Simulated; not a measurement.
System ScTe (space group P6_3/mmc, No. 194); source of the atomic positions: a calculation's input that goes back to an entry of the Crystallography Open Database (an earlier step may have relaxed or displaced it).

```
Sc Te
1.0
     4.12200    0.00000    0.00000
    -2.06100    3.56976    0.00000
     0.00000    0.00000    6.73500
Sc Te
2 2
Direct
  0.00000 0.00000 0.00000
  0.00000 0.00000 0.50000
  0.33333 0.66667 0.25000
  0.66667 0.33333 0.75000
```

Describe the stacking along c, with columns A (0, 0), B (1/3, 2/3), C (2/3, 1/3) of the hexagonal mesh.

Sc(A) – Te(B) – Sc(A) – Te(C) (four layers in 6.74 Å).

Te layers alone: BC, the hexagonal close-packed type.

Sc: two octahedral sites, counted in one hexagonal cell.

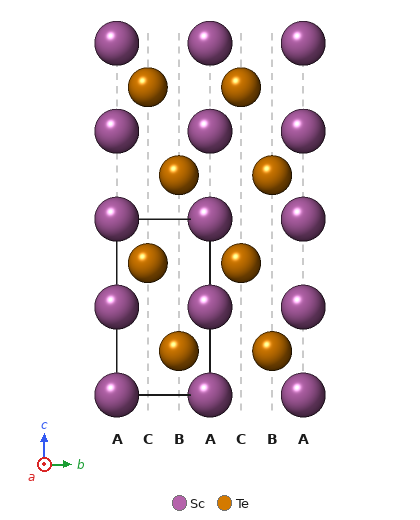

Projection along an edge of the hexagonal mesh, stacking direction c upwards. The dashed lines mark the three columns A (0, 0), B (1/3, 2/3) and C (2/3, 1/3). The sequence starts with the first layer at or above the cell's origin.

Timing: the PBEsol single point behind this (4 atoms in its input) took 32 s of wall time on one thread (processor not recorded). The program was a development build.
